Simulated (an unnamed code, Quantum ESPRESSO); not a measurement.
# HoIO (P4/nmm): modes at Γ and the response to a field, part 2 of 4

Aim: the zone-centre modes of HoIO (P4/nmm).

Quantum ESPRESSO 7.5; DFT PBEsol, scalar-relativistic, plane waves, PseudoDojo norm-conserving, 4f in core pseudopotentials.

So far. Step 2 (A probe with smearing): A gap of 3.4 eV opens on this mesh, so the crystal is taken as an insulator; the start stands at -2.8 GPa. Step 4 (Ground state): The cell stands at -0.100 GPa, close enough for phonons. The relaxed cell has a = 3.854, c = 9.229 Å (conventional setting).

### 5. Zone-centre response

At q = 0 one unit cell holds all displacements; symmetry groups them into irreducible representations that are solved one by one. The response to a field gives ε∞ and the Born charges, which polar modes need.

File ph.in:

```
phonons
&inputph
   prefix = 'x'
   outdir = './tmp'
   fildyn = 'g.dyn'
   tr2_ph = 1.0d-18
   epsil = .true.
/
0.000000000 0.000000000 0.000000000
```

Command:

```sh
> OMP_NUM_THREADS=1 mpirun -n 8 ph.x -nk 8 -in ph.in > ph.out
```

Log:

```text
[banners, grids, parts of the stress and lines that vanish by symmetry left out]
[banner, memory and clock lines left out]
Program PHONON v.7.5

     ./tmp/x.save/

     IMPORTANT: XC functional enforced from input :
     Exchange-correlation= PBESOL
                           (   1   4  10   8   0   0   0)
     Any further DFT definition will be discarded
     Please, verify this is what you really want

     G-vector sticks info

     Check: negative core charge=   -0.000001
     Reading collected, re-writing distributed wavefunctions in ./tmp/

     Number and degeneracy of irreps per q-point
       N         xq(1)         xq(2)         xq(3)   N irreps
       1   0.000000000   0.000000000   0.000000000      12
        1   1   1   2   2   2   1   1   1   2   2   2

     Calculation of q =    0.0000000   0.0000000   0.0000000

     phonons

     bravais-lattice index     =            6
     lattice parameter (alat)  =       7.2837  a.u.
     unit-cell volume          =     925.2475 (a.u.)^3
     number of atoms/cell      =            6
     number of atomic types    =            3
     kinetic-energy cut-off    =      72.0000  Ry
     charge density cut-off    =     288.0000  Ry
     convergence threshold     =      1.0E-18
     beta                      =       0.7000
     number of iterations used =            4
     Exchange-correlation= PBESOL
                           (   1   4  10   8   0   0   0)

     celldm(1)=    7.28370  celldm(2)=    0.00000  celldm(3)=    2.39443
     celldm(4)=    0.00000  celldm(5)=    0.00000  celldm(6)=    0.00000

     crystal axes: (cart. coord. in units of alat)
               a(1) = (  1.0000  0.0000  0.0000 )
               a(2) = (  0.0000  1.0000  0.0000 )
               a(3) = (  0.0000  0.0000  2.3944 )

     reciprocal axes: (cart. coord. in units 2 pi/alat)
               b(1) = (  1.0000  0.0000  0.0000 )
               b(2) = (  0.0000  1.0000  0.0000 )
               b(3) = (  0.0000  0.0000  0.4176 )

     Atoms inside the unit cell:

     Cartesian axes

     site n.  atom      mass           positions (alat units)
        1  Ho    164.9303   tau(    1) = (    0.50000    0.00000    2.11620  )
        2  Ho    164.9303   tau(    2) = (    0.00000    0.50000    0.27822  )
        3  I     126.9045   tau(    3) = (    0.50000    0.00000    0.76702  )
        4  I     126.9045   tau(    4) = (    0.00000    0.50000    1.62741  )
        5  O      15.9990   tau(    5) = (    0.50000    0.50000    0.00000  )
        6  O      15.9990   tau(    6) = (    0.00000    0.00000    0.00000  )

     Computing dynamical matrix for
                    q = (   0.0000000   0.0000000   0.0000000 )

     17 Sym.Ops. (with q -> -q+G )

     G cutoff =  387.0231  (  76279 G-vectors)     FFT grid: ( 40, 40, 96)
     number of k points=    20
                       cart. coord. in units 2pi/alat
        k(    1) = (   0.0000000   0.0000000   0.0000000), wk =   0.0277778
        k(    2) = (   0.0000000   0.0000000  -0.2088182), wk =   0.0277778
        k(    3) = (   0.0000000   0.1666667   0.0000000), wk =   0.1111111
        [... further k-points left out ...]

     PseudoPot. # 1 for Ho read from file:
     ./pseudo/Ho.upf
     Pseudo is Norm-conserving + core correction, Zval = 11.0

     PseudoPot. # 2 for I  read from file:
     ./pseudo/I.upf
     Pseudo is Norm-conserving + core correction, Zval =  7.0

     PseudoPot. # 3 for O  read from file:
     ./pseudo/O.upf
     Pseudo is Norm-conserving + core correction, Zval =  6.0

     Mode symmetry, D_4h(4/mmm) point group:

     Electric field:
     Dielectric constant
     Born effective charges as d Force / d E

     Atomic displacements:
     There are   12 irreducible representations

     Representation     1      1 modes -  To be done

     Representation     2      1 modes -  To be done

     Representation     3      1 modes -  To be done

     Representation     4      2 modes -  To be done

[...]
Representation    11      2 modes -  To be done

     Representation    12      2 modes -  To be done

     Alpha used in Ewald sum =   2.6000

     Electric Fields Calculation

      thresh= 1.000E-02 alpha_mix =  0.700 |ddv_scf|^2 =  9.113E-07

      [... iterations left out ...]
      thresh= 1.731E-10 alpha_mix =  0.700 |ddv_scf|^2 =  3.344E-19

     End of electric fields calculation

          Dielectric constant in cartesian axis

          (       5.337834148       0.000000000       0.000000000 )
          (       0.000000000       5.337834148       0.000000000 )
          (       0.000000000       0.000000000       4.305591974 )

          Effective charges (d Force / dE) in cartesian axis without acoustic sum rule applied (asr)

           atom    1  Ho    Mean Z*:        3.86503
      Ex  (        4.34305        0.00000        0.00000 )
      Ey  (        0.00000        4.34305        0.00000 )
      Ez  (        0.00000        0.00000        2.90899 )
           atom    2  Ho    Mean Z*:        3.86503
      Ex  (        4.34305        0.00000        0.00000 )
      Ey  (        0.00000        4.34305        0.00000 )
      Ez  (        0.00000        0.00000        2.90899 )
           atom    3  I     Mean Z*:       -1.22399
      Ex  (       -1.47075        0.00000        0.00000 )
      Ey  (        0.00000       -1.47075        0.00000 )
      Ez  (        0.00000        0.00000       -0.73048 )
           atom    4  I     Mean Z*:       -1.22399
      Ex  (       -1.47075        0.00000        0.00000 )
      Ey  (        0.00000       -1.47075        0.00000 )
      Ez  (        0.00000        0.00000       -0.73048 )
           atom    5  O     Mean Z*:       -2.68213
      Ex  (       -2.93071        0.00000        0.00000 )
      Ey  (        0.00000       -2.93071        0.00000 )
      Ez  (        0.00000        0.00000       -2.18499 )
           atom    6  O     Mean Z*:       -2.68213
      Ex  (       -2.93071        0.00000        0.00000 )
      Ey  (        0.00000       -2.93071        0.00000 )
      Ez  (        0.00000        0.00000       -2.18499 )

          Effective charges Sum: Mean:       -0.08218
             -0.11680        0.00000        0.00000
              0.00000       -0.11680        0.00000
              0.00000        0.00000       -0.01296

          Effective charges (d Force / dE) in cartesian axis with asr applied:
           atom    1  Ho    Mean Z*:        3.87873
      E*x (        4.36252        0.00000        0.00000 )
      E*y (        0.00000        4.36252        0.00000 )
      E*z (        0.00000        0.00000        2.91115 )
           atom    2  Ho    Mean Z*:        3.87873
      E*x (        4.36252        0.00000        0.00000 )
      E*y (        0.00000        4.36252        0.00000 )
      E*z (        0.00000        0.00000        2.91115 )
           atom    3  I     Mean Z*:       -1.21029
      E*x (       -1.45128        0.00000        0.00000 )
      E*y (        0.00000       -1.45128        0.00000 )
      E*z (        0.00000        0.00000       -0.72832 )
           atom    4  I     Mean Z*:       -1.21029
      E*x (       -1.45128        0.00000        0.00000 )
      E*y (        0.00000       -1.45128        0.00000 )
      E*z (        0.00000        0.00000       -0.72832 )
           atom    5  O     Mean Z*:       -2.66844
[...]
atom    6  O     Mean Z*:       -2.66844
[...]
Representation #   1 mode #   1

     Self-consistent Calculation

      thresh= 1.000E-02 alpha_mix =  0.700 |ddv_scf|^2 =  2.620E-05

      [... iterations left out ...]
      thresh= 1.829E-10 alpha_mix =  0.700 |ddv_scf|^2 =  1.053E-19

     End of self-consistent calculation

     Convergence has been achieved

     Representation #   2 mode #   2

     Self-consistent Calculation

[...]
[... iterations left out ...]
[...]
End of self-consistent calculation

     Convergence has been achieved

     Representation #   3 mode #   3

     Self-consistent Calculation

[...]
[... iterations left out ...]
[...]
End of self-consistent calculation

     Convergence has been achieved

     Representation #   4 modes #   4   5

     Self-consistent Calculation

[...]
End of self-consistent calculation

     Convergence has been achieved

     Representation #   5 modes #   6   7

[...]
Convergence has been achieved

     Representation #   6 modes #   8   9

[...]
Convergence has been achieved

     Representation #   7 mode #  10

[...]
Convergence has been achieved

     Representation #   8 mode #  11

[...]
Convergence has been achieved

     Representation #   9 mode #  12

[...]
Convergence has been achieved

     Representation #  10 modes #  13  14

[...]
Convergence has been achieved

     Representation #  11 modes #  15  16

     Self-consistent Calculation

[...]
[... iterations left out ...]
[...]
End of self-consistent calculation

     Convergence has been achieved

     Representation #  12 modes #  17  18

     Self-consistent Calculation

      thresh= 1.000E-02 alpha_mix =  0.700 |ddv_scf|^2 =  2.052E-07

      [... iterations left out ...]
      thresh= 5.048E-10 alpha_mix =  0.700 |ddv_scf|^2 =  3.276E-19

     End of self-consistent calculation

     Convergence has been achieved

     Number of q in the star =    1
     List of q in the star:
          1   0.000000000   0.000000000   0.000000000

          Dielectric constant in cartesian axis

          (       5.337834148       0.000000000       0.000000000 )
          (       0.000000000       5.337834148       0.000000000 )
          (       0.000000000       0.000000000       4.305591974 )

          Effective charges (d Force / dE) in cartesian axis without acoustic sum rule applied (asr)

           atom    1  Ho    Mean Z*:        3.86503
      Ex  (        4.34305        0.00000        0.00000 )
      Ey  (        0.00000        4.34305        0.00000 )
      Ez  (        0.00000        0.00000        2.90899 )
           atom    2  Ho    Mean Z*:        3.86503
      Ex  (        4.34305        0.00000        0.00000 )
      Ey  (        0.00000        4.34305        0.00000 )
      Ez  (        0.00000        0.00000        2.90899 )
           atom    3  I     Mean Z*:       -1.22399
      Ex  (       -1.47075        0.00000        0.00000 )
      Ey  (        0.00000       -1.47075        0.00000 )
      Ez  (        0.00000        0.00000       -0.73048 )
           atom    4  I     Mean Z*:       -1.22399
      Ex  (       -1.47075        0.00000        0.00000 )
      Ey  (        0.00000       -1.47075        0.00000 )
      Ez  (        0.00000        0.00000       -0.73048 )
           atom    5  O     Mean Z*:       -2.68213
      Ex  (       -2.93071        0.00000        0.00000 )
      Ey  (        0.00000       -2.93071        0.00000 )
      Ez  (        0.00000        0.00000       -2.18499 )
           atom    6  O     Mean Z*:       -2.68213
      Ex  (       -2.93071        0.00000        0.00000 )
      Ey  (        0.00000       -2.93071        0.00000 )
      Ez  (        0.00000        0.00000       -2.18499 )

          Effective charges Sum: Mean:       -0.08218
             -0.11680        0.00000        0.00000
              0.00000       -0.11680        0.00000
              0.00000        0.00000       -0.01296

          Effective charges (d Force / dE) in cartesian axis with asr applied:
           atom    1  Ho    Mean Z*:        3.87873
[...]
atom    2  Ho    Mean Z*:        3.87873
[...]
atom    3  I     Mean Z*:       -1.21029
[...]
atom    4  I     Mean Z*:       -1.21029
[...]
atom    5  O     Mean Z*:       -2.66844
      E*x (       -2.91124        0.00000        0.00000 )
      E*y (        0.00000       -2.91124        0.00000 )
      E*z (        0.00000        0.00000       -2.18283 )
           atom    6  O     Mean Z*:       -2.66844
      E*x (       -2.91124        0.00000        0.00000 )
      E*y (        0.00000       -2.91124        0.00000 )
      E*z (        0.00000        0.00000       -2.18283 )

     Diagonalizing the dynamical matrix

     q = (    0.000000000   0.000000000   0.000000000 )

 **************************************************************************
     freq (    1) =      -0.477713 [THz] =     -15.934807 [cm-1]
     freq (    2) =      -0.477713 [THz] =     -15.934807 [cm-1]
     freq (    3) =      -0.463477 [THz] =     -15.459941 [cm-1]
     freq (    4) =       1.574525 [THz] =      52.520487 [cm-1]
     freq (    5) =       1.574525 [THz] =      52.520487 [cm-1]
     freq (    6) =       1.821495 [THz] =      60.758517 [cm-1]
     freq (    7) =       1.821495 [THz] =      60.758517 [cm-1]
     freq (    8) =       2.744367 [THz] =      91.542218 [cm-1]
     freq (    9) =       3.368839 [THz] =     112.372369 [cm-1]
     freq (   10) =       3.598688 [THz] =     120.039312 [cm-1]
     freq (   11) =       3.598688 [THz] =     120.039312 [cm-1]
     freq (   12) =       5.431327 [THz] =     181.169560 [cm-1]
     freq (   13) =      10.684976 [THz] =     356.412420 [cm-1]
     freq (   14) =      10.684976 [THz] =     356.412420 [cm-1]
     freq (   15) =      11.073735 [THz] =     369.380032 [cm-1]
     freq (   16) =      14.904910 [THz] =     497.174298 [cm-1]
     freq (   17) =      15.441650 [THz] =     515.077995 [cm-1]
     freq (   18) =      15.441650 [THz] =     515.077995 [cm-1]
 **************************************************************************

     Mode symmetry, D_4h(4/mmm) point group:

     freq (   1-   2) =        -15.9  [cm-1]   --> E_u  X_5' M_5'  I
     freq (   3-   3) =        -15.5  [cm-1]   --> A_2u X_4' M_4'  I
     freq (   4-   5) =         52.5  [cm-1]   --> E_g  X_5  M_5   R
     freq (   6-   7) =         60.8  [cm-1]   --> E_u  X_5' M_5'  I
     freq (   8-   8) =         91.5  [cm-1]   --> A_1g X_1  M_1   R
     freq (   9-   9) =        112.4  [cm-1]   --> A_2u X_4' M_4'  I
     freq (  10-  11) =        120.0  [cm-1]   --> E_g  X_5  M_5   R
     freq (  12-  12) =        181.2  [cm-1]   --> A_1g X_1  M_1   R
     freq (  13-  14) =        356.4  [cm-1]   --> E_u  X_5' M_5'  I
     freq (  15-  15) =        369.4  [cm-1]   --> B_1g X_2  M_2   R
     freq (  16-  16) =        497.2  [cm-1]   --> A_2u X_4' M_4'  I
     freq (  17-  18) =        515.1  [cm-1]   --> E_g  X_5  M_5   R
```

Numbers from this step:

| Item | Value |
| --- | --- |
| miss of the charge sum rule | 0.1168 e |
| largest acoustic frequency at the zone centre before the sum rule | -15.93 cm⁻¹ |
| highest optical zone-centre mode (no LO-TO term) | 515.1 cm⁻¹ |
| lowest optical zone-centre mode | 52.52 cm⁻¹ |
| mean high-frequency dielectric constant | 4.994 |
| largest Born charge in size (third of the trace) | 3.865 e |

Born charge (rows field, columns displacement), before the sum rule (e), principal values of the symmetric part by kind of site:

| atom | atoms with these values | low | middle | high | mean |
| --- | --- | --- | --- | --- | --- |
| Ho1 | 2 | 2.91 | 4.34 | 4.34 | 3.86 |
| I3 | 2 | -1.47 | -1.47 | -0.73 | -1.22 |
| O5 | 2 | -2.93 | -2.93 | -2.19 | -2.68 |

In full for I3:

```
-1.47  0.00  0.00
 0.00 -1.47  0.00
 0.00  0.00 -0.73
```

High-frequency dielectric tensor:

```
5.34 0.00 0.00
0.00 5.34 0.00
0.00 0.00 4.31
```

The acoustic modes at Γ come out as far as 15.9 cm⁻¹ from zero, where they should vanish, a sizeable error of basis and grid or of the response kernel of this functional; the Born charges miss their sum rule by 0.12 e, too much: mesh or cutoff is short for the field response.

### 6. Modes with the sum rule

A rigid shift of the crystal must cost nothing, but grids and finite bases break this; the acoustic sum rule is imposed before the matrix is diagonalised again. With Born charges the intensities follow, and the static dielectric tensor.

File dynmat.in:

```
&input
   fildyn = 'g.dyn'
   asr = 'simple'
   fileig = 'dynmat.eig'
   lperm = .true.
/
```

Command:

```sh
> dynmat.x -in dynmat.in > dynmat.out
```

Log:

```text
[banner, memory and clock lines left out]
Program DYNMAT v.7.5

     Reading Dynamical Matrix from file g.dyn
     ...Force constants read
     ...epsilon and Z* read
     A direction for q was not specified:TO-LO splitting will be absent

     Polarizability (A^3 units)
     multiply by 0.428954 for Clausius-Mossotti correction
        47.328678    0.000000    0.000000
         0.000000   47.328678    0.000000
         0.000000    0.000000   36.066224

     IR activities are in (D/A)^2/amu units

# mode   [cm-1]    [THz]      IR
    1     -0.00   -0.0000    0.0000
    2      0.00    0.0000    0.0000
    3      0.00    0.0000    0.0000
    4     52.53    1.5747    0.0000
    5     52.53    1.5747    0.0000
    6     61.63    1.8476    1.8104
    7     61.63    1.8476    1.8104
    8     91.55    2.7445    0.0000
    9    112.73    3.3797    0.6493
   10    120.11    3.6008    0.0000
   11    120.11    3.6008    0.0000
   12    181.17    5.4312    0.0000
   13    362.32   10.8622   28.7233
   14    362.32   10.8622   28.7233
   15    375.42   11.2548    0.0000
   16    501.36   15.0304   15.6564
   17    519.52   15.5747    0.0000
   18    519.52   15.5747    0.0000

Electronic dielectric permittivity tensor (relative, adimensional)
         5.337834    0.000000    0.000000
         0.000000    5.337834    0.000000
         0.000000    0.000000    4.305592

 ... with zone-center polar mode contributions
        16.156014    0.000000    0.000000
         0.000000   16.156014   -0.000000
         0.000000   -0.000000    6.069295

[end of the log left out, with the tail of the file of modes that dynmat.x writes under the same name]
```

Read from the output:

```yaml
highest_optical_zone_centre_mode_no_lo_to_term: 519.5 cm⁻¹
lowest_optical_zone_centre_mode: 52.53 cm⁻¹
mean_static_dielectric_constant: 12.79
```

Unit eigenvectors of the mass-weighted matrix after the sum rule; no LO-TO term. The modes at Γ (shares of kinetic energy by element, %):

| mode | frequency (cm⁻¹) | symmetry | Ho % | I % | O % |
| --- | --- | --- | --- | --- | --- |
| 1 | 0.0 | acoustic | 54 | 41 | 5 |
| 2 | 0.0 | acoustic | 54 | 41 | 5 |
| 3 | 0.0 | acoustic | 54 | 41 | 5 |
| 4 | 52.5 | Eg | 0 | 100 | 0 |
| 5 | 52.5 | Eg | 0 | 100 | 0 |
| 6 | 61.6 | Eu | 39 | 59 | 2 |
| 7 | 61.6 | Eu | 39 | 59 | 2 |
| 8 | 91.6 | A1g | 5 | 95 | 0 |
| 9 | 112.7 | A2u | 40 | 59 | 2 |
| 10 | 120.1 | Eg | 99 | 0 | 0 |
| 11 | 120.1 | Eg | 99 | 0 | 0 |
| 12 | 181.2 | A1g | 95 | 5 | 0 |
| 13 | 362.3 | Eu | 8 | 0 | 92 |
| 14 | 362.3 | Eu | 8 | 0 | 92 |
| 15 | 375.4 | B1g | 0 | 0 | 100 |
| 16 | 501.4 | A2u | 7 | 0 | 93 |
| 17 | 519.5 | Eg | 0 | 0 | 100 |
| 18 | 519.5 | Eg | 0 | 0 | 100 |

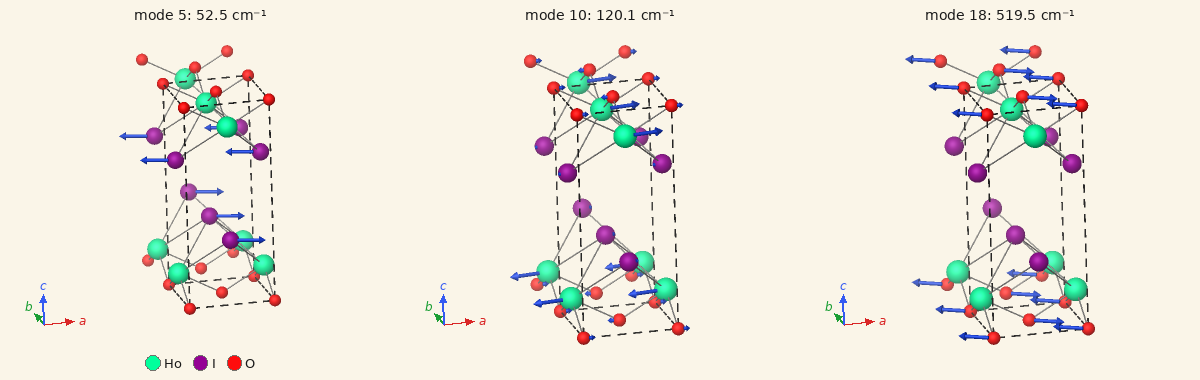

Displacement patterns of modes 5, 10 and 18 at Γ; arrows are exaggerated. 1×2×1 cells are drawn. Some periodic images of atoms are drawn too.

Degenerate modes summed, no LO-TO term. Infrared lines, with heights relative to the strongest:

| position (cm⁻¹) | lines merged | label | IR intensity, relative |
| --- | --- | --- | --- |
| 53 | 2 | Eg | 0.0 |
| 62 | 2 | Eu | 6.3 |
| 92 | 1 | A1g | 0.0 |
| 113 | 1 | A2u | 1.1 |
| 120 | 2 | Eg | 0.0 |
| 181 | 1 | A1g | 0.0 |
| 362 | 2 | Eu | 100 |
| 375 | 1 | B1g | 0.0 |
| 501 | 1 | A2u | 27 |
| 520 | 2 | Eg | 0.0 |

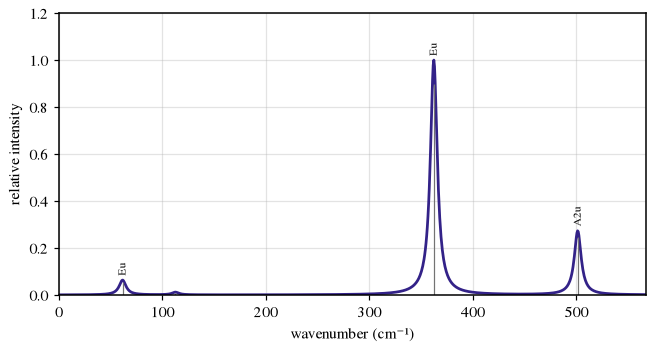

The infrared spectrum, broadened with Lorentzians of width 8 cm⁻¹; bars mark the lines.

Static dielectric tensor (ions relaxed, fixed cell):

```
16.16  0.00  0.00
 0.00 16.16  0.00
 0.00  0.00  6.07
```

The rule also moves an optical mode by 6.0 cm⁻¹.

[end of part 2 of 4]

[Host names and launcher messages were left out of these logs when they were recorded.]

[Logs are printed without paths, hosts, clocks, repeated set-up lines and the standing remarks that a program may print on its own settings, such as how far it seeks lower states.]

[Hosts, paths, dates, database ids (printed as entryN), source tags and the programs' standing remarks are cut or masked in the printed files.]
